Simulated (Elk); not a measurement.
# Collinear magnetic orders of CrPdO2 with Elk, part 2 of 2

Does CrPdO2 prefer parallel or opposed moments, or none?

Elk 11.2.3 (patched build); PBE with U = 3.50 eV on Cr d; all-electron APW+lo, Dirac cores, scalar-relativistic bands.

So far. Step 2 (Run 1 (ferro +)): After 28 cycles the largest moment stands at 2.82 μB.

**3. Start 2: antiferro q=(1/2,1/2,1/2) +-**

An opposed order shows whether the pairs that it reverses prefer unlike signs.

This order needs a doubled cell of 8 atoms. Its mesh is chosen so that both cells sample the same points.

elk.in reads:

```
tasks
  0

xctype
  20

rgkmax
  7.0

nempty
  8

swidth
  0.001837

reducebf
  0.6

epsengy
  1e-05

maxscl
  100

lmaxi
  3

lmaxo
  10

lmaxapw
  10

spinpol
  .true.

sppath
  './'

avec
  5.56356645664 3.21212659120 22.75002594850
  0.00000000000 3.21212659120 22.75002594850
  2.78178322832 -1.60606329579 22.75002594850

atoms
  3
  'Cr.in'
  2
  0.7500000000 0.5000000000 0.5000000000   0.000000 0.000000 -0.300000
  0.2500000000 0.5000000000 0.5000000000   0.000000 0.000000 0.300000
  'Pd.in'
  2
  0.0000000000 0.0000000000 0.0000000000   0.000000 0.000000 0.000000
  0.5000000000 0.0000000000 0.0000000000   0.000000 0.000000 0.000000
  'O.in'
  4
  0.5556629550 0.8886740900 0.8886740900   0.000000 0.000000 0.000000
  0.0556629550 0.8886740900 0.8886740900   0.000000 0.000000 0.000000
  0.9443370450 0.1113259100 0.1113259100   0.000000 0.000000 0.000000
  0.4443370450 0.1113259100 0.1113259100   0.000000 0.000000 0.000000

ngridk
  5 10 10

dft+u
  1 1
  1 2 0.128623 0.000000
```

Command:

```console
OMP_NUM_THREADS=16 elk
```

Numbers of over 12 decimals in the logs are rounded to 6 here.

What it wrote:

```text
Warning(init1): few empty states an atom for a second variation :    8.000000000
 they are its basis, with spin, DFT+U, afieldc (12 by default), in Hartree-Fock and RDMFT; 30 and more for pressures

--- INFO.OUT ---
┌─────────────────────────┐
│ Elk code version 11.2.3 │
└─────────────────────────┘

All units are atomic (Hartree, Bohr, etc.)

┌─────────────────────────────────────────────────┐
│ Ground-state run starting from atomic densities │
└─────────────────────────────────────────────────┘

Lattice vectors :
   5.563566457       3.212126591       22.75002595
   0.000000000       3.212126591       22.75002595
   2.781783228      -1.606063296       22.75002595

Species : 1 (Cr)
 parameters loaded from : Cr.in
 name : chromium
 nuclear charge    :   -24.00000000
 electronic charge :    24.00000000
 atomic mass :    94783.09202
 muffin-tin radius :    2.242876965
 number of radial points in muffin-tin :    993
 inner part over the whole radius :   0.9901490982E-02
 number on inner part of muffin-tin    :    698
 approximate nuclear radius :   0.6987106690E-04
 number of mesh points to nuclear radius :    330
 atomic positions (lattice), magnetic fields (Cartesian) :
  1 :   0.00000000  0.00000000  0.00000000    0.00000000  0.00000000 -0.30000000
  2 :   0.50000000  0.00000000  0.00000000    0.00000000  0.00000000  0.30000000

Species : 2 (Pd)
 parameters loaded from : Pd.in
 name : palladium
 nuclear charge    :   -46.00000000
 electronic charge :    46.00000000
 atomic mass :    193991.7927
 muffin-tin radius :    2.215318780
 number of radial points in muffin-tin :    993
 inner part over the whole radius :   0.9928259364E-02
 number on inner part of muffin-tin    :    704
 approximate nuclear radius :   0.8586907259E-04
 number of mesh points to nuclear radius :    357
 atomic positions (lattice), magnetic fields (Cartesian) :
  1 :   0.25000000  0.50000000  0.50000000    0.00000000  0.00000000  0.00000000
  2 :  -0.25000000  0.50000000  0.50000000    0.00000000  0.00000000  0.00000000

Species : 3 (O)
 parameters loaded from : O.in
 name : oxygen
 nuclear charge    :   -8.000000000
 electronic charge :    8.000000000
 atomic mass :    29165.12205
 muffin-tin radius :    1.433275229
 number of radial points in muffin-tin :    593
 inner part over the whole radius :   0.9934608249E-02
 number on inner part of muffin-tin    :    405
 approximate nuclear radius :   0.5115538663E-04
 number of mesh points to nuclear radius :    176
 atomic positions (lattice), magnetic fields (Cartesian) :
  1 :  -0.19433705  0.38867409  0.38867409    0.00000000  0.00000000  0.00000000
  2 :   0.30566295  0.38867409  0.38867409    0.00000000  0.00000000  0.00000000
  3 :   0.19433705 -0.38867409 -0.38867409    0.00000000  0.00000000  0.00000000
  4 :  -0.30566296 -0.38867409 -0.38867409    0.00000000  0.00000000  0.00000000

Total number of atoms per unit cell :    8
Total muffin-tin volume :    234.9363268
 ratio of muffin-tin to unit cell volume :   0.3852397445

Spin treatment :
 spin-polarised
 global magnetic field (Cartesian) :    0.000000000       0.000000000       0.000000000
 collinear magnetisation in z-direction

Number of Bravais lattice symmetries :   12
Number of crystal symmetries         :   24
Crystal has inversion symmetry
Real symmetric eigensolver will be used

k-point grid :      5    10    10
k-point offset :    0.000000000       0.000000000       0.000000000
k-point set is reduced with full crystal symmetry group
Total number of k-points :       58

Muffin-tin radius times maximum |G+k| :    7.000000000
 using average radius
Maximum |G+k| for APW functions       :    3.822658045
Maximum (1/2)|G+k|²                   :    7.306357266
Maximum |G| for potential and density :    12.00000000
Constant for pseudocharge density :    7
 order of it for each species :   14  14  14
 order of it for pair densities of each species (exact exchange by exxq0 0: 18) :   14  14   4
Radial integration step length :    1

G-vector grid sizes :     96    90    90
Number of G-vectors :    17793

Maximum angular momentum used for
 APW functions            :   10
 outer part of muffin-tin :   10
 inner part of muffin-tin :    3

Number of empty states         :     64
Total number of valence states :    218
Total number of core states    :     84

Third-order local-orbitals added for an l without core states : T
Total number of local-orbitals :    114

Exchange-correlation functional :     20     0     0
 Perdew-Burke-Ernzerhof, Phys. Rev. Lett. 77, 3865 (1996)
 gradient requirement :    1
 generalised gradient approximation (GGA)

DFT+U calculation
 fully localised limit (FLL)
 see Phys. Rev. B 52, R5467 (1995)
 species : 1 (Cr), l = 2, U =   0.12862300, J =   0.00000000

Smearing type :    3
 Fermi-Dirac
Smearing width :   0.1837000000E-02
Effective electronic temperature (K) :    580.0787206

Mixing type :    3
 Broyden mixing, J. Phys. A: Math. Gen. 17, L317 (1984)

Kohn-Sham potential initialised from atomic data

┌──────────────────────────────┐
│ Self-consistent loop started │
└──────────────────────────────┘

┌─────────────────┐
│ Loop number : 1 │
└─────────────────┘

Energies :
 Fermi                       :     0.249097
 sum of occupied eigenvalues :     -7414.5967272904
 electron kinetic            :      12935.764914216
 core electron kinetic       :      12356.510441679
 Coulomb                     :     -25013.767503346
 Coulomb potential           :     -19880.286148957
 nuclear-nuclear             :     -1573.9390703282
 electron-nuclear            :     -27039.154222959
 Hartree                     :      3599.3257899420
 Madelung                    :     -15073.624428867
 xc potential                :     -469.89736980439
 xc effective B-field        :    -0.180370
 external B-field            :      0.000000
 exchange                    :     -410.38068848266
 correlation                 :     -8.126591
 DFT+U                       :     0.316696
 electron entropic           :    -0.15490848455247E-02
 total energy                :     -12496.194722443
 (external B-field energy excluded from total)

Density of states at Fermi energy :    142.4037373
 (states/Hartree/unit cell)

Estimated indirect band gap :   0.7478107939E-04
 from k-point 41 to k-point 27
Estimated direct band gap   :   0.2059119520E-02
 at k-point 41

Charges :
 core                        :    84.00000000
 valence                     :    88.00000000
 interstitial                :    13.53513398
 muffin-tins (core leakage)
  species : 1 (Cr)
   atom 1                    :    22.55169120     ( -0.2194970268E-06)
   atom 2                    :    22.55169120     ( -0.2194970268E-06)
  species : 2 (Pd)
   atom 1                    :    42.11068238     ( -0.4907177882E-06)
   atom 2                    :    42.11068238     ( -0.4907177882E-06)
  species : 3 (O)
   atom 1                    :    7.285029712     (  0.5629686410E-06)
   atom 2                    :    7.285029712     (  0.5629686410E-06)
   atom 3                    :    7.285029712     (  0.5629686410E-06)
   atom 4                    :    7.285029712     (  0.5629686410E-06)
 total in muffin-tins        :    158.4648660
 total calculated charge     :    172.0001731
 total charge                :    172.0000000
 error                       :   0.1731191071E-03

Moments :
 interstitial                :  -0.1795665706E-16
 muffin-tins
  species : 1 (Cr)
   atom 1                    :    2.025377669
   atom 2                    :   -2.025377669
  species : 2 (Pd)
   atom 1                    :   0.3189243361E-23
   atom 2                    :   0.3189243361E-23
  species : 3 (O)
   atom 1                    :  -0.5686653007E-03
   atom 2                    :   0.5686653007E-03
   atom 3                    :  -0.5686653007E-03
   atom 4                    :   0.5686653007E-03
 total in muffin-tins        :   0.4439807896E-15
 total moment                :   0.4260241326E-15

[... earlier loops left out ...]

┌──────────────────┐
│ Loop number : 28 │
└──────────────────┘

Energies :
 Fermi                       :     0.289029
 sum of occupied eigenvalues :     -7405.4334720787
 electron kinetic            :      12967.525132329
 core electron kinetic       :      12354.662435135
 Coulomb                     :     -25044.374777047
 Coulomb potential           :     -19825.985387104
 nuclear-nuclear             :     -1573.9390703282
 electron-nuclear            :     -27155.440596424
 Hartree                     :      3685.0048897051
 Madelung                    :     -15131.382083495
 xc potential                :     -546.60061056272
 xc effective B-field        :    -0.372606
 external B-field            :      0.000000
 exchange                    :     -412.15514550823
 correlation                 :     -8.157793
 DFT+U                       :     0.352520
 electron entropic           :    -0.80843902611402E-03
 total energy                :     -12496.810872176
 (external B-field energy excluded from total)

Density of states at Fermi energy :    78.86585209
 (states/Hartree/unit cell)

Estimated indirect band gap :   0.2529007256E-03
 from k-point 53 to k-point 40
Estimated direct band gap   :   0.3377563131E-02
 at k-point 44

Charges :
 core                        :    84.00000000
 valence                     :    88.00000000
 interstitial                :    12.51346023
 muffin-tins (core leakage)
  species : 1 (Cr)
   atom 1                    :    22.49756375     ( -0.2195044004E-06)
   atom 2                    :    22.49756375     ( -0.2195044004E-06)
  species : 2 (Pd)
   atom 1                    :    43.95386468     ( -0.4992001443E-06)
   atom 2                    :    43.95386468     ( -0.4992001443E-06)
  species : 3 (O)
   atom 1                    :    6.645920724     (  0.5836883910E-06)
   atom 2                    :    6.645920724     (  0.5836883910E-06)
   atom 3                    :    6.645920724     (  0.5836883910E-06)
   atom 4                    :    6.645920724     (  0.5836883910E-06)
 total in muffin-tins        :    159.4865398
 total calculated charge     :    172.0001260
 total charge                :    172.0000000
 error                       :   0.1260158464E-03

Moments :
 interstitial                :  -0.2190538971E-16
 muffin-tins
  species : 1 (Cr)
   atom 1                    :    2.816473339
   atom 2                    :   -2.816473339
  species : 2 (Pd)
   atom 1                    :   0.1381602824E-22
   atom 2                    :   0.1381602824E-22
  species : 3 (O)
   atom 1                    :   0.2530513347E-01
   atom 2                    :  -0.2530513347E-01
   atom 3                    :   0.2530513347E-01
   atom 4                    :  -0.2530513347E-01
 total in muffin-tins        :   0.4475586568E-15
 total moment                :   0.4256532671E-15

┌──────────────────────────────┐
│ Self-consistent loop stopped │
└──────────────────────────────┘

Wrote STATE.OUT
```

Elapsed: 22 min, on 16 threads of Arm Neoverse V1, shared host; peak memory 3.3 GiB.

Spin moment in the muffin-tin sphere by atom:

| atom | spin moment in the muffin-tin sphere (μB) |
| --- | --- |
| Cr1 | 2.82 |
| Cr2 | -2.82 |
| Pd3 | 0.00 |
| Pd4 | 0.00 |
| O5 | 0.03 |
| O6 | -0.03 |
| O7 | 0.03 |
| O8 | -0.03 |

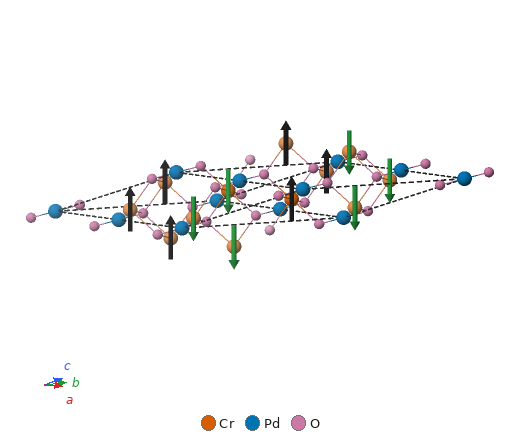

Spin moment in the muffin-tin sphere as arrows, the longest 2.82 μB. Up and down stand for the sign. Arrows give size and sign along the axis of quantisation, drawn up and down the page. The two directions have two colours. Some periodic images of atoms are drawn too.

Read from the output:

```yaml
density_of_states_at_the_fermi_level: 2.898 states/eV/cell
moment_between_the_spheres: 0 μB
magnetization: 0 μB
final_state: antiferromagnetic
```

It lies 1.61 meV a seeded atom over the first start, and its largest moment is 2.82 μB against 2.82 μB.

**4. Start 3: no spin polarisation**

This run holds no moments, which gives a state to set the others against.

elk.in reads:

```
tasks
  0

xctype
  20

rgkmax
  7.0

nempty
  8

swidth
  0.001837

epsengy
  1e-05

maxscl
  100

lmaxi
  3

lmaxo
  10

lmaxapw
  10

sppath
  './'

avec
  2.78178322832 1.60606329560 11.37501297425
  -2.78178322832 1.60606329560 11.37501297425
  0.00000000000 -3.21212659139 11.37501297425

atoms
  3
  'Cr.in'
  1
  0.5000000000 0.5000000000 0.5000000000   0.000000 0.000000 0.000000
  'Pd.in'
  1
  0.0000000000 0.0000000000 0.0000000000   0.000000 0.000000 0.000000
  'O.in'
  2
  0.8886740900 0.8886740900 0.8886740900   0.000000 0.000000 0.000000
  0.1113259100 0.1113259100 0.1113259100   0.000000 0.000000 0.000000

ngridk
  10 10 10

dft+u
  1 1
  1 2 0.128623 0.000000
```

Command:

```console
OMP_NUM_THREADS=16 elk
```

What it wrote:

```text
Warning(init1): few empty states an atom for a second variation :    8.000000000
 they are its basis, with spin, DFT+U, afieldc (12 by default), in Hartree-Fock and RDMFT; 30 and more for pressures

--- INFO.OUT ---
┌─────────────────────────┐
│ Elk code version 11.2.3 │
└─────────────────────────┘

All units are atomic (Hartree, Bohr, etc.)

┌─────────────────────────────────────────────────┐
│ Ground-state run starting from atomic densities │
└─────────────────────────────────────────────────┘

Lattice vectors :
[...]
species : 1 (Cr)
   atom 1                    :    22.49110589     ( -0.2195068127E-06)
  species : 2 (Pd)
   atom 1                    :    43.98214494     ( -0.4986529412E-06)
  species : 3 (O)
   atom 1                    :    6.623334079     (  0.5815137265E-06)
   atom 2                    :    6.623334079     (  0.5815137265E-06)
 total in muffin-tins        :    79.71991898
 total calculated charge     :    86.00007728
 total charge                :    86.00000000
 error                       :   0.7727823780E-04

┌──────────────────────────────┐
│ Self-consistent loop stopped │
└──────────────────────────────┘

Wrote STATE.OUT

[key lines of the parts left out:]
total energy                :     -6248.2982650215
```

The job ended after 3.2 min (16 threads; peak memory 1.2 GiB; 42 min of CPU time).

Numbers from this step:

| Quantity | Value |
| --- | --- |
| density of states at the Fermi level | 4.549 states/eV/cell |
| final state | non-magnetic (no spin polarisation) |

It lies 2918 meV a seeded atom over the first start.

**5. Ranking**

These are free energies at a smearing of 0.05 eV, so its entropy term is in the differences. They are divided by the number of seeded atoms, so that cells of unlike size compare. Wavevectors q in the names are fractions of the reciprocal vectors of the first run's cell.

Orders:

| start | final state | typed order kept | energy over the lowest (meV a seeded atom) | largest sphere moment (μB) | net moment (μB a primitive cell) | DOS at the Fermi level (states/eV a primitive cell) | mesh matched | CPU time (s) |
| --- | --- | --- | --- | --- | --- | --- | --- | --- |
| ferro + | ferromagnetic | yes | 0 | 2.822 | 2.874 | 1.197 | yes | 6419 |
| antiferro q=(1/2,1/2,1/2) +- | antiferromagnetic | yes | 1.614 | 2.816 | 0 | 1.449 | yes | 16431 |
| no spin polarisation | non-magnetic | - | 2918 | 0 | 0 | 4.549 | yes | 2544 |

**6. Summary of results**

```
lowest state found                      : ferromagnetic (typed ferro +)
largest site moment                     : 2.82 μB
next state                              : antiferromagnetic, 1.61 meV a seeded atom higher
run without spin seeds, over the lowest : 2918 meV a seeded atom
```

The lowest state found is ferromagnetic, reached from the start ferro +, with moments up to 2.82 μB. The two lowest states lie so close that the mesh, the functional or spin–orbit coupling could swap them. Under a U a spinless open shell is left with part-filled orbitals, which the U penalises, so its energy is no clean measure of what the moments gain. Only 3 starts are shown; other collinear patterns, canted and longer-period orders are not. Computed site moments are spin alone, inside the muffin-tin sphere; measured ones also hold the orbital part and what lies outside the sphere, and fluctuations can lower them. The net moment is no whole number, as in a metal, where a U can create or inflate moments that the crystal lacks.

Computed beside measured:

| quantity | measured | PBE with U = 3.50 eV on Cr d |
| --- | --- | --- |
| moment (Cr) (μB) | 2.2 | 2.82 (+28.3 %) |

Measured values from arxiv:1403.2804 (2014).

Verdict: The moment is off by +28.3 %. No cell relaxation is part of this session.

[Logs and program files are shortened in this print: banners, set-up blocks, solver, clock and traceback lines can be left out without a mark of their own.]

[Logs are printed without paths, hosts, clocks, repeated set-up lines and the standing remarks that a program may print on its own settings, such as how far it seeks lower states.]

[Hosts, paths, dates, database ids (printed as entryN), source tags and the programs' standing remarks are cut or masked in the printed files.]

[Where a cell is said to come from a database of computed structures, the database is the Materials Project.]
